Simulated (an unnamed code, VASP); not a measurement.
# SrFe2As2 in two plane-wave programs

Wanted: the spread between two codes on one cell, functional and k mesh. The cell comes out of the VASP series on this material, whose earlier steps may have relaxed, scaled or displaced it; both programs get it as it stands.

Method: plane waves, with VASP 6.6.1 beside it; relaxation of cell and atoms at PBEsol, in the unnamed code.

## 1. Starting point

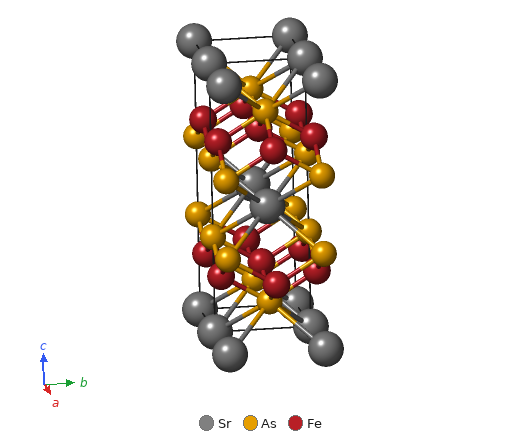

The starting structure, seen slightly off an axis (strontium grey, arsenic orange, iron red). 2×1×1 cells are drawn. This picture shows the conventional cell, with its axes. Some periodic images of atoms are drawn too.

## 2. VASP: relaxation of cell and atoms, PBEsol

The relaxed volume is the usual yardstick between codes: its relative difference is about their pressure difference at one cell divided by the bulk modulus.

Lines of VASP's logs that name or quote its potential files are left out.

Input file INCAR:

```
SYSTEM = SrFe2As2
PREC = Accurate
ENCUT = 450
EDIFF = 1E-06
NELM = 100
ISMEAR = 1
SIGMA = 0.1
LREAL = .FALSE.
ALGO = Normal
GGA = PS
NBANDS = 26
ISPIN = 2
MAGMOM = 0 0 0 3 -3
LMAXMIX = 4
LORBIT = 11
LWAVE = .FALSE.
LCHARG = .FALSE.
KPAR = 4
IBRION = 2
NSW = 50
ISIF = 3
EDIFFG = -0.01
```

Input file POSCAR:

```
SrFe2As2
1.0
    0.0000000000      2.7826819461      5.6033139921
    2.7828282156      0.0000000000      5.6033139921
    2.7828282156      2.7826819461      0.0000000000
Sr As Fe
1 2 2
Direct
    0.0000000000      0.0000000000      0.0000000000
    0.6457823035      0.6457823035      0.3542176965
    0.3542176965      0.3542176965      0.6457823035
    0.2500000000      0.2500000000      0.2500000000
    0.7500000000      0.7500000000      0.7500000000
```

Input file KPOINTS:

```
Automatic mesh
0
Gamma
8 8 8
0 0 0
```

PAW data sets: Sr_sv, As and Fe (PBE family, release 64).

Command:

```console
$ mpirun -np 4 vasp_std
```

Numbers of over 12 decimals in the logs are rounded to 6 here.

Log:

```text
[banner, memory and clock lines left out]
running    4 mpi-ranks, on    1 nodes
 distrk:  each k-point on    1 cores,    4 groups
 distr:  one band on    1 cores,    1 groups

 POSCAR found type information on POSCAR SrAsFe
 POSCAR found :  3 types and       5 ions
|                                                                             |
|               ----> ADVICE to this user running VASP <----                  |
|                                                                             |
|     You enforced a specific xc type in the INCAR file but a different       |
|     [... a line on the potential file left out ...]
|     I HOPE YOU KNOW WHAT YOU ARE DOING!                                     |
|                                                                             |

 LDA part: xc-table for (Slater+PW92), standard interpolation
 POSCAR, INCAR and KPOINTS ok, starting setup
 FFT: planning ... GRIDC
 FFT: planning ... GRID_SOFT
 FFT: planning ... GRID
 WAVECAR not read
 entering main loop
       N       E                     dE             d eps       ncg     rms          rms(c)
DAV:   1     0.264365880307E+03    0.26437E+03   -0.14384E+04  9880   0.127E+03
DAV:   2    -0.124761080813E+02   -0.27684E+03   -0.26515E+03  9904   0.318E+02
DAV:   3    -0.347467225457E+02   -0.22271E+02   -0.21600E+02 12960   0.101E+02
DAV:   4    -0.358051587525E+02   -0.10584E+01   -0.10510E+01 16448   0.207E+01
DAV:   5    -0.358480612650E+02   -0.42903E-01   -0.42855E-01 14896   0.319E+00    0.305E+01
DAV:   6    -0.433365331656E+02   -0.74885E+01   -0.79805E+01 14334   0.109E+02    0.338E+01
DAV:   7    -0.327130982876E+02    0.10623E+02   -0.50640E+01 13006   0.997E+01    0.986E+00
DAV:   8    -0.330162857957E+02   -0.30319E+00   -0.47133E+00 12068   0.104E+01    0.726E+00
DAV:   9    -0.328701423058E+02    0.14614E+00   -0.72123E-01 15482   0.850E+00    0.314E+00
DAV:  10    -0.328733554710E+02   -0.32132E-02   -0.70227E-02 16362   0.202E+00    0.187E+00
DAV:  11    -0.328728899560E+02    0.46552E-03   -0.21329E-02 15790   0.150E+00    0.371E-01
DAV:  12    -0.328741111629E+02   -0.12212E-02   -0.69072E-03 15768   0.839E-01    0.335E-01
DAV:  13    -0.328741944000E+02   -0.83237E-04   -0.31332E-04 11208   0.126E-01    0.320E-01
DAV:  14    -0.328745967025E+02   -0.40230E-03   -0.70907E-04 15512   0.290E-01    0.331E-01
[...]
DAV:  19    -0.328778723515E+02   -0.48148E-03   -0.14680E-02 15212   0.135E+00    0.700E-02
DAV:  20    -0.328780370910E+02   -0.16474E-03   -0.45828E-03 15584   0.683E-01    0.269E-02
DAV:  21    -0.328780640452E+02   -0.26954E-04   -0.65609E-04 15696   0.275E-01    0.173E-02
DAV:  22    -0.328780664532E+02   -0.24081E-05   -0.32600E-04 15236   0.199E-01    0.827E-03
DAV:  23    -0.328780685033E+02   -0.20501E-05   -0.10383E-05 11152   0.291E-02    0.732E-03
DAV:  24    -0.328780684300E+02    0.73326E-07   -0.29718E-05 11742   0.626E-02    0.750E-03
DAV:  25    -0.328780686063E+02   -0.17637E-06   -0.12585E-05  9540   0.454E-02    0.219E-03
DAV:  26    -0.328780687061E+02   -0.99791E-07   -0.49608E-07  5518   0.787E-03
   1 F= -.32878069E+02 E0= -.32877532E+02  d E =-.328781E+02  mag=     0.0000
 curvature:   0.00 expect dE= 0.000E+00 dE for cont linesearch  0.000E+00
 trial: gam= 0.00000 g(F)=  0.902E-07 g(S)=  0.264E-04 ort = 0.000E+00 (trialstep = 0.100E+01)
 search vector abs. value=  0.265E-04
 reached required accuracy - stopping structural energy minimisation
```

From OUTCAR (step 2):

```text
ion  position               nearest neighbor table
   1  0.000  0.000  0.000-   2 3.23   2 3.23   3 3.23   3 3.23   2 3.23   3 3.23   3 3.23   2 3.23
                             5 3.42   4 3.42   5 3.42   4 3.42   4 3.42   5 3.42   5 3.42   4 3.42
   2  0.646  0.646  0.354-   4 2.29   4 2.29   5 2.29   5 2.29   1 3.23   1 3.23   1 3.23   1 3.23
                             1 3.97
   3  0.354  0.354  0.646-   4 2.29   4 2.29   5 2.29   5 2.29   1 3.23   1 3.23   1 3.23   1 3.23
                             1 3.97
   4  0.250  0.250  0.250-   3 2.29   3 2.29   2 2.29   2 2.29   5 2.78   5 2.78   5 2.78   5 2.78
                             1 3.42   1 3.42   1 3.42   1 3.42
   5  0.750  0.750  0.750-   3 2.29   3 2.29   2 2.29   2 2.29   4 2.78   4 2.78   4 2.78   4 2.78
                             1 3.42   1 3.42   1 3.42   1 3.42

  LATTYP: Found a face centered orthorhombic cell.
 ALAT       =     5.5653638922
 B/A-ratio  =     1.0000525642
 C/A-ratio  =     2.0136379581

 Subroutine GETGRP returns: Found  8 space group operations
 (whereof  8 operations were pure point group operations)

The static configuration has the point symmetry D_2h.

 Found     95 irreducible k-points:

   k-points           NKPTS =     95   k-points in BZ     NKDIM =     95   number of bands    NBANDS=     26

   dimension x,y,z NGX =    48 NGY =   48 NGZ =   28
   dimension x,y,z NGXF=    96 NGYF=   96 NGZF=   56

   ENCUT  =  450.0 eV  33.07 Ry    5.75 a.u.  10.82 10.82  6.81*2*pi/ulx,y,z

   NELECT =      36.0000    total number of electrons

 k-points in reciprocal lattice and weights: Automatic mesh
   0.00000000  0.00000000  0.00000000       0.002
   0.12500000  0.00000000  0.00000000       0.016
   0.25000000  0.00000000  0.00000000       0.016
   0.37500000 -0.00000000 -0.00000000       0.016
   0.50000000  0.00000000  0.00000000       0.008
   0.12500000  0.12500000  0.00000000       0.004
   0.25000000  0.12500000  0.00000000       0.016
   0.37500000  0.12500000 -0.00000000       0.016
   0.50000000  0.12500000 -0.00000000       0.016
[...]
-0.12500000  0.37500000  0.50000000       0.004
   0.00000000  0.50000000  0.50000000       0.002

 average (electrostatic) potential at core
       1 -35.3198       2 -48.8035       3 -48.8035       4 -43.1321       5 -43.1321

 E-fermi :   5.5743

 spin component 1
 k-point     1 :       0.0000    0.0000    0.0000
  band No.  band energies     occupation
    ...
     14       4.8312      1.00000
     15       4.8944      1.00000
     16       5.3710      1.00717
     17       5.4356      1.03222
     18       5.4356      1.03225
     19       6.0880     -0.00000
     20       6.2496     -0.00000
     21       8.1737      0.00000
     22       8.1739      0.00000
     23       8.5906      0.00000
    ...

 k-point     2 :       0.1250    0.0000    0.0000
  band No.  band energies     occupation
    ...
     14       4.7764      1.00000
     15       4.9251      1.00000
     16       5.2686      1.00007
     17       5.3153      1.00077
     18       5.3411      1.00237
     19       6.1812     -0.00000
     20       6.2100     -0.00000
     21       7.8904      0.00000
     22       7.9201      0.00000
     23       9.3391      0.00000
    ...

 k-point     3 :       0.2500    0.0000    0.0000
  band No.  band energies     occupation
    ...
     14       4.6467      1.00000
     15       4.9395      1.00000
     16       4.9928      1.00000
     17       5.0243      1.00000
     18       5.1957      1.00000
     19       6.0113     -0.00000
     20       6.5000     -0.00000
     21       7.4703     -0.00000
     22       8.3720      0.00000
     23       8.7830      0.00000
    ...

 k-point     4 :       0.3750   -0.0000   -0.0000
  band No.  band energies     occupation
    ...
     14       4.4770      1.00000
     15       4.6324      1.00000
     16       4.6375      1.00000
     17       4.8515      1.00000
     18       5.0528      1.00000
     19       6.1985     -0.00000
     20       6.6552     -0.00000
     21       7.5116     -0.00000
     22       7.8120      0.00000
     23       9.2349      0.00000
    ...

 k-point     5 :       0.5000    0.0000    0.0000
  band No.  band energies     occupation
    ...
     14       4.2396      1.00000
     15       4.3978      1.00000
     16       4.4233      1.00000
     17       4.8090      1.00000
     18       4.9591      1.00000
     19       6.6194     -0.00000
     20       6.7041     -0.00000
     21       7.0319     -0.00000
     22       7.8117      0.00000
     23       9.1413      0.00000
    ...

 k-point     6 :       0.1250    0.1250    0.0000
  band No.  band energies     occupation
    ...
     14       4.7174      1.00000
     15       4.9258      1.00000
     16       5.3755      1.00831
     17       5.4616      1.03377
     18       5.4617      1.03375
     19       6.0881     -0.00000
     20       6.4237     -0.00000
     21       8.2212      0.00000
     22       8.2213      0.00000
     23       8.5309      0.00000
    ...

  Total       -0.0208303     -0.0164445     -0.0451002     -0.0000000      0.0000000      0.0000000
  in kB       -0.3845750     -0.3036033     -0.8326523     -0.0000000      0.0000000      0.0000000
  external PRESSURE =      -0.5069435 kB  Pullay stress =       0.0000000 kB

  energy-cutoff  :      450.00
  volume of cell :       86.78
      direct lattice vectors                 reciprocal lattice vectors
     0.000000000  2.782681946  5.603313992    -0.179673326  0.179682770  0.089232908
     2.782828216  0.000000000  5.603313992     0.179673326 -0.179682770  0.089232908
     2.782828216  2.782681946  0.000000000     0.179673326  0.179682770 -0.089232908

 POSITION                                       TOTAL-FORCE (eV/Angst)
 -----------------------------------------------------------------------------------
      0.00000      0.00000      0.00000         0.000000     -0.000000      0.000000
      2.78283      2.78268      7.23704        -0.000000      0.000000     -0.000967
      2.78283      2.78268      3.96959        -0.000000      0.000000      0.000967
      1.39141      1.39134      2.80166         0.000000     -0.000000     -0.000000
      4.17424      4.17402      8.40497         0.000000     -0.000000      0.000000
 -----------------------------------------------------------------------------------
    total drift:                               -0.000000     -0.000000      0.000000

  FREE ENERGIE OF THE ION-ELECTRON SYSTEM (eV)
  ---------------------------------------------------
  free  energy   TOTEN  =       -32.8780687061 eV

  energy  without entropy=      -32.8764571445  energy(sigma->0) =      -32.87753152

 reached required accuracy - stopping structural energy minimisation

 total charge
# of ion       s       p       d       tot
------------------------------------------
    1        2.009   5.749   0.264   8.022
    2        1.208   1.606   0.097   2.911
    3        1.208   1.606   0.097   2.911
    4        0.419   0.523   6.551   7.493
    5        0.419   0.523   6.551   7.493
--------------------------------------------------
tot          5.262  10.008  13.559  28.829

 magnetization (x)
# of ion       s       p       d       tot
------------------------------------------
    1        0.000   0.000   0.000   0.000
    2        0.000   0.000   0.000   0.000
    3        0.000   0.000   0.000   0.000
    4       -0.000   0.000  -0.000  -0.000
    5        0.000  -0.000   0.000   0.000
--------------------------------------------------
tot          0.000   0.000   0.000   0.000

[... 1 further part left out ...]
```

(Continued in part 2 of 2.)

[Lines on the potential files, build, host, timing and source positions are cut from VASP's logs without a mark.]

[Logs are printed without paths, hosts, clocks, repeated set-up lines and the standing remarks that a program may print on its own settings, such as how far it seeks lower states.]

[Hosts, paths, dates, database ids (printed as entryN), source tags and the programs' standing remarks are cut or masked in the printed files.]
